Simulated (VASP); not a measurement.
**How strain moves the gap of TiO2 (Rutile)**

How do the gap and the pressure of TiO2 (Rutile) answer to a change of volume or shape? All runs use PBE. Left out of this account: 1 further run (self-consistent run: a reference on another mesh). The start is a cell from a database of measured crystal structures.

Main program and level: VASP 6.6.1; PBE; plane waves and PAW (Ti_sv, O).

### 1. Starting point

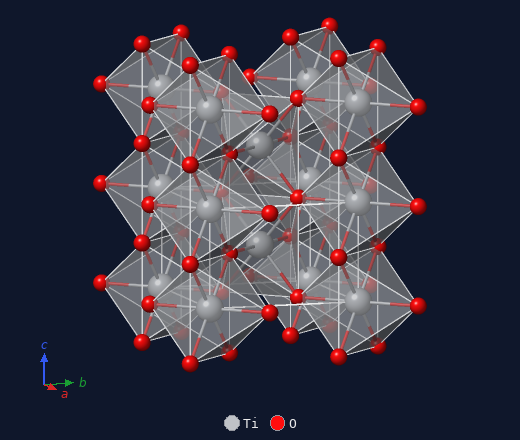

Start, viewed slightly off an axis; titanium light grey, oxygen red. 1×1×2 cells are drawn. Some periodic images of atoms are drawn too.

Structure file:

```xyz
6
Lattice="4.5922 0.0000 0.0000 0.0000 4.5922 0.0000 0.0000 0.0000 2.9574" Properties=species:S:1:pos:R:3 pbc="T T T"
Ti    0.0000    0.0000    0.0000
Ti    2.2961    2.2961    1.4787
O     1.4004    1.4004    0.0000
O     0.8957    3.6965    1.4787
O     3.1918    3.1918    0.0000
O     3.6965    0.8957    1.4787
```

### 2. Bands, cell as listed

The mesh alone shows little of the dispersion and can miss band extrema, so KPOINTS_OPT adds a path through the symmetry points after the self-consistent cycle. PBE, the usual starting point, adds the gradient of the density.

The input, INCAR:

```
SYSTEM = TiO2
PREC = Accurate
ENCUT = 520
EDIFF = 1E-06
NELM = 100
ISMEAR = -1
SIGMA = 0.05
LREAL = .FALSE.
ALGO = Normal
GGA = PE
NBANDS = 40
LASPH = .TRUE.
LORBIT = 11
LWAVE = .FALSE.
LCHARG = .FALSE.
KPAR = 4
```

The input, POSCAR:

```
TiO2
1.0
    4.5922000000      0.0000000000      0.0000000000
    0.0000000000      4.5922000000      0.0000000000
    0.0000000000      0.0000000000      2.9574000000
Ti O
2 4
Direct
    0.0000000000      0.0000000000      0.0000000000
    0.5000000000      0.5000000000      0.5000000000
    0.3049600000      0.3049600000      0.0000000000
    0.1950400000      0.8049600000      0.5000000000
    0.6950400000      0.6950400000      0.0000000000
    0.8049600000      0.1950400000      0.5000000000
```

The input, KPOINTS:

```
Automatic mesh
0
Gamma
5 5 8
0 0 0
```

The input, KPOINTS_OPT:

```
Line mode
16
Line-mode
Reciprocal
  0.00000000   0.00000000   0.00000000 GAMMA
  0.00000000   0.50000000   0.00000000 X

  0.00000000   0.50000000   0.00000000 X
  0.50000000   0.50000000   0.00000000 M

  0.50000000   0.50000000   0.00000000 M
  0.00000000   0.00000000   0.00000000 GAMMA

  0.00000000   0.00000000   0.00000000 GAMMA
  0.00000000   0.00000000   0.50000000 Z

  0.00000000   0.00000000   0.50000000 Z
  0.00000000   0.50000000   0.50000000 R

  0.00000000   0.50000000   0.50000000 R
  0.50000000   0.50000000   0.50000000 A

  0.50000000   0.50000000   0.50000000 A
  0.00000000   0.00000000   0.50000000 Z

  0.00000000   0.50000000   0.00000000 X
  0.00000000   0.50000000   0.50000000 R

  0.50000000   0.50000000   0.00000000 M
  0.50000000   0.50000000   0.50000000 A
```

The projector-augmented-wave data sets are Ti_sv and O (PBE family, release 64).

The run is started by

```
$ mpirun -np 4 vasp_std
```

What it wrote:

```text
[banner, memory and clock lines left out]
running    4 mpi-ranks, on    1 nodes
 distrk:  each k-point on    1 cores,    4 groups
 distr:  one band on    1 cores,    1 groups

 POSCAR found type information on POSCAR TiO
 POSCAR found :  2 types and       6 ions
 LDA part: xc-table for (Slater+PW92), standard interpolation
 POSCAR, INCAR and KPOINTS ok, starting setup
 FFT: planning ... GRIDC
 FFT: planning ... GRID_SOFT
 FFT: planning ... GRID
 WAVECAR not read
 entering main loop
       N       E                     dE             d eps       ncg     rms          rms(c)
DAV:   1     0.625894554118E+03    0.62589E+03   -0.23071E+04  2400   0.142E+03
DAV:   2     0.116260465983E+02   -0.61427E+03   -0.55757E+03  2504   0.443E+02
DAV:   3    -0.667387281249E+02   -0.78365E+02   -0.76799E+02  3152   0.158E+02
DAV:   4    -0.710048168537E+02   -0.42661E+01   -0.42468E+01  3504   0.323E+01
DAV:   5    -0.711203871377E+02   -0.11557E+00   -0.11556E+00  2904   0.422E+00    0.315E+01
DAV:   6    -0.543575445544E+02    0.16763E+02   -0.38935E+01  3176   0.730E+01    0.117E+01
DAV:   7    -0.539142795238E+02    0.44327E+00   -0.72811E+00  2800   0.271E+01    0.957E+00
DAV:   8    -0.538101405186E+02    0.10414E+00   -0.39486E-01  3008   0.420E+00    0.757E+00
DAV:   9    -0.538811085745E+02   -0.70968E-01   -0.73848E-01  3496   0.120E+01    0.443E+00
DAV:  10    -0.536939229098E+02    0.18719E+00   -0.19629E-01  3008   0.441E+00    0.206E+00
DAV:  11    -0.536459176163E+02    0.48005E-01   -0.90840E-02  3472   0.340E+00    0.787E-01
DAV:  12    -0.536431319282E+02    0.27857E-02   -0.12345E-02  2664   0.801E-01    0.529E-01
DAV:  13    -0.536425908755E+02    0.54105E-03   -0.14106E-03  2840   0.327E-01    0.265E-01
DAV:  14    -0.536420973450E+02    0.49353E-03   -0.10765E-03  2800   0.181E-01    0.643E-02
DAV:  15    -0.536420645949E+02    0.32750E-04   -0.75011E-05  3432   0.512E-02    0.471E-02
DAV:  16    -0.536420401499E+02    0.24445E-04   -0.14288E-05  3456   0.531E-02    0.113E-02
DAV:  17    -0.536420384350E+02    0.17149E-05   -0.40388E-06  2880   0.191E-02    0.452E-03
DAV:  18    -0.536420384233E+02    0.11710E-07   -0.10914E-06  1656   0.651E-03
   1 F= -.53642038E+02 E0= -.53642038E+02  d E =-.474785E-09
 Start KPOINTS_OPT (optional k-point list driver)
k-point batch [1-30\144]
       N       E                     dE             ncg
DAV:   1     0.160925473608E+04   -0.18596E+05     2400
DAV:   2    -0.155650585010E+05   -0.17174E+05     2488
DAV:   3    -0.177197561330E+05   -0.21547E+04     3272
DAV:   4    -0.178566607095E+05   -0.13690E+03     3400
DAV:   5    -0.178602218372E+05   -0.35611E+01     2824
DAV:   6    -0.178603028930E+05   -0.81056E-01     3072
DAV:   7    -0.178603048764E+05   -0.19834E-02     2880
DAV:   8    -0.178603049208E+05   -0.44408E-04     2640
DAV:   9    -0.178603049213E+05   -0.51023E-06     1736
[...]
k-point batch [121-144\144]
       N       E                     dE             ncg
DAV:   1     0.720146324406E+04   -0.38814E+05     1920
DAV:   2    -0.635650087345E+04   -0.13558E+05     1976
DAV:   3    -0.805621395940E+04   -0.16997E+04     2536
DAV:   4    -0.817157249477E+04   -0.11536E+03     2784
DAV:   5    -0.817516892516E+04   -0.35964E+01     2248
DAV:   6    -0.817523116112E+04   -0.62236E-01     2544
DAV:   7    -0.817523224686E+04   -0.10857E-02     2304
DAV:   8    -0.817523226337E+04   -0.16516E-04     2032
DAV:   9    -0.817523226370E+04   -0.33039E-06     1352
```

Wall time 82 s (4 MPI ranks of AMD EPYC 7R43, shared host); peak memory 0.9 GiB.

The logs omit lines about the potential files and the build; timing stands in the text.

Parts of OUTCAR (step 2):

```text
ion  position               nearest neighbor table
   1  0.000  0.000  0.000-   4 1.95   6 1.95   4 1.95   6 1.95   5 1.98   3 1.98
   2  0.500  0.500  0.500-   3 1.95   5 1.95   3 1.95   5 1.95   4 1.98   6 1.98
   3  0.305  0.305  0.000-   2 1.95   2 1.95   1 1.98
   4  0.195  0.805  0.500-   1 1.95   1 1.95   2 1.98
   5  0.695  0.695  0.000-   2 1.95   2 1.95   1 1.98
   6  0.805  0.195  0.500-   1 1.95   1 1.95   2 1.98

  LATTYP: Found a simple tetragonal cell.
 ALAT       =     4.5922000000
 C/A-ratio  =     0.6440050520

 Subroutine GETGRP returns: Found 16 space group operations
 (whereof  8 operations were pure point group operations)

The static configuration has the point symmetry D_2h.
 The point group associated with its full space group is D_4h.

 Found     30 irreducible k-points:

   k-points           NKPTS =     30   k-points in BZ     NKDIM =     30   number of bands    NBANDS=     40

   dimension x,y,z NGX =    36 NGY =   36 NGZ =   24
   dimension x,y,z NGXF=    72 NGYF=   72 NGZF=   48

   ENCUT  =  520.0 eV  38.22 Ry    6.18 a.u.   8.54  8.54  5.50*2*pi/ulx,y,z

   NELECT =      48.0000    total number of electrons

 k-points in reciprocal lattice and weights: Automatic mesh
   0.00000000  0.00000000  0.00000000       0.005
   0.20000000  0.00000000  0.00000000       0.020
   0.40000000  0.00000000  0.00000000       0.020
   0.20000000  0.20000000  0.00000000       0.020
   0.40000000  0.20000000  0.00000000       0.040
   0.40000000  0.40000000  0.00000000       0.020
   0.00000000  0.00000000  0.12500000       0.010
   0.20000000  0.00000000  0.12500000       0.040
   0.40000000  0.00000000  0.12500000       0.040
[...]
0.40000000  0.20000000  0.50000000       0.040
   0.40000000  0.40000000  0.50000000       0.020

 average (electrostatic) potential at core
       1 -76.1897       2 -76.1897       3 -69.2863       4 -69.2863       5 -69.2863
       6 -69.2863

 E-fermi :   5.7792

 k-point     1 :       0.0000    0.0000    0.0000
  band No.  band energies     occupation
    ...
     20       2.8772      2.00000
     21       4.1564      2.00000
     22       4.4160      2.00000
     23       4.4160      2.00000
     24       4.8600      2.00000
     25       6.7309      0.00000
     26       7.0398      0.00000
     27       7.2655      0.00000
     28       7.3553      0.00000
     29       7.3553      0.00000
    ...

 k-point     2 :       0.2000    0.0000    0.0000
  band No.  band energies     occupation
    ...
     20       2.9011      2.00000
     21       3.7387      2.00000
     22       3.9112      2.00000
     23       4.1256      2.00000
     24       4.7131      2.00000
     25       6.9397      0.00000
     26       7.2887      0.00000
     27       7.5078      0.00000
     28       7.5409      0.00000
     29       7.5637      0.00000
    ...

 k-point     3 :       0.4000    0.0000    0.0000
  band No.  band energies     occupation
    ...
     20       2.3968      2.00000
     21       3.0567      2.00000
     22       3.4325      2.00000
     23       3.9867      2.00000
     24       4.3138      2.00000
     25       7.2872      0.00000
     26       7.4572      0.00000
     27       7.7985      0.00000
     28       7.8532      0.00000
     29       8.1110      0.00000
    ...

  Total        2.4306549      2.4306549      2.2418305     -0.0000000      0.0000000      0.0000000
  in kB       62.4427808     62.4427808     57.5919382     -0.0000000      0.0000000      0.0000000
  external PRESSURE =      60.8258333 kB  Pullay stress =       0.0000000 kB

  energy-cutoff  :      520.00
  volume of cell :       62.37
      direct lattice vectors                 reciprocal lattice vectors
     4.592200000  0.000000000  0.000000000     0.217760550  0.000000000  0.000000000
     0.000000000  4.592200000  0.000000000     0.000000000  0.217760550  0.000000000
     0.000000000  0.000000000  2.957400000     0.000000000  0.000000000  0.338134848

 POSITION                                       TOTAL-FORCE (eV/Angst)
 -----------------------------------------------------------------------------------
      0.00000      0.00000      0.00000         0.000000     -0.000000     -0.000000
      2.29610      2.29610      1.47870         0.000000     -0.000000     -0.000000
      1.40044      1.40044      0.00000        -0.088912     -0.088912     -0.000000
      0.89566      3.69654      1.47870         0.088912     -0.088912     -0.000000
      3.19176      3.19176      0.00000         0.088912      0.088912      0.000000
      3.69654      0.89566      1.47870        -0.088912      0.088912      0.000000
 -----------------------------------------------------------------------------------
    total drift:                                0.000000      0.000000     -0.000000

  FREE ENERGIE OF THE ION-ELECTRON SYSTEM (eV)
  ---------------------------------------------------
  free  energy   TOTEN  =       -53.6420384233 eV

  energy  without entropy=      -53.6420384228  energy(sigma->0) =      -53.64203842

 total charge
# of ion       s       p       d       tot
------------------------------------------
    1        2.223   6.302   1.719  10.243
    2        2.223   6.302   1.719  10.243
    3        1.573   3.504   0.000   5.077
    4        1.573   3.504   0.000   5.077
    5        1.573   3.504   0.000   5.077
    6        1.573   3.504   0.000   5.077
--------------------------------------------------
tot         10.737  26.618   3.437  40.792

[... 3 further parts left out ...]
```

At this level the cell is under a pressure of 6.1 GPa, so at these settings it is away from equilibrium.

Numbers from this step:

| Item | Value |
| --- | --- |
| SCF cycles | 18 |
| electrons | 48 |
| bands | 40 |
| irreducible k-points | 30 |
| symmetry operations | 16 |
| free energy (TOTEN) | -53.6420 eV |
| Fermi energy | 5.779 eV |
| pressure | 6.083 GPa |
| metallic | no |
| least gap on mesh and path | 1.871 eV |
| least direct gap on mesh and path | 1.871 eV |
| valence top at k | 0, 0, 0 |
| conduction bottom at k | 0, 0, 0 |
| least direct gap at k | 0, 0, 0 |

Electronic bands along the path, in eV, zero at the valence-band top; v1 is the highest filled band, c1 the lowest empty one:

```
    point     v4     v3     v2     v1    c1    c2    c3    c4
        Γ  -0.70  -0.44  -0.44   0.00  1.87  2.18  2.41  2.50
        X  -1.64  -1.64  -0.75  -0.75  2.55  2.55  3.02  3.02
        M  -1.31  -1.31  -1.05  -1.05  1.91  1.91  2.52  2.52
        Γ  -0.70  -0.44  -0.44   0.00  1.87  2.18  2.41  2.50
        Z  -2.36  -2.36  -1.42  -1.42  2.96  2.96  3.16  3.16
        R  -2.04  -2.04  -1.03  -1.03  1.91  1.91  3.19  3.19
        A  -1.28  -1.28  -0.67  -0.67  2.59  2.59  3.21  3.21
        Z  -2.36  -2.36  -1.42  -1.42  2.96  2.96  3.16  3.16
jump to X  -1.64  -1.64  -0.75  -0.75  2.55  2.55  3.02  3.02
        R  -2.04  -2.04  -1.03  -1.03  1.91  1.91  3.19  3.19
jump to M  -1.31  -1.31  -1.05  -1.05  1.91  1.91  2.52  2.52
        A  -1.28  -1.28  -0.67  -0.67  2.59  2.59  3.21  3.21
```

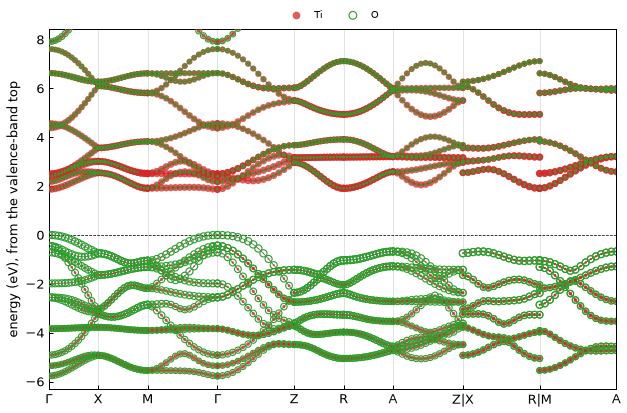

Electronic bands along the path; dots are coloured as in the legend, and their area grows with the weight.

Force by atom:

```
atom  x (eV/Å)  y (eV/Å)  z (eV/Å)   size
 Ti1     0.000     0.000     0.000  0.000
 Ti2     0.000     0.000     0.000  0.000
  O3    -0.089    -0.089     0.000  0.126
  O4     0.089    -0.089     0.000  0.126
  O5     0.089     0.089     0.000  0.126
  O6    -0.089     0.089     0.000  0.126
```

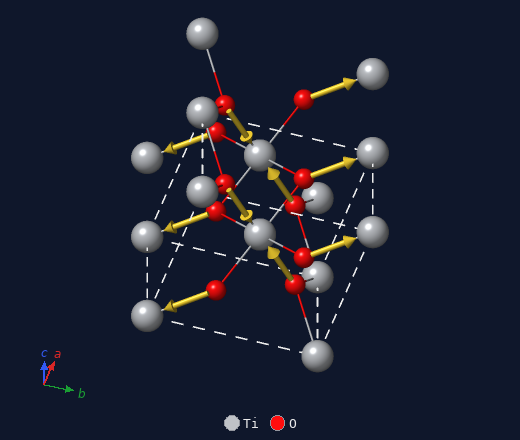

Force as arrows, the longest 0.126 eV/Å. 1×1×2 cells are drawn. Some periodic images of atoms are drawn too.

The gap is 1.87 eV, direct at Γ.

(Continued in part 2 of 4.)

[Lines on the potential files, build, host, timing and source positions are cut from VASP's logs without a mark.]

[Logs are printed without paths, hosts, clocks, repeated set-up lines and the standing remarks that a program may print on its own settings, such as how far it seeks lower states.]

[Hosts, paths, dates, database ids (printed as entryN), source tags and the programs' standing remarks are cut or masked in the printed files.]

[A measured line is paired with the nearest computed mode of its activity, which favours agreement.]

[In band tables of VASP the shares of atoms and orbitals are scaled to a sum of 1 inside the atoms' spheres.]
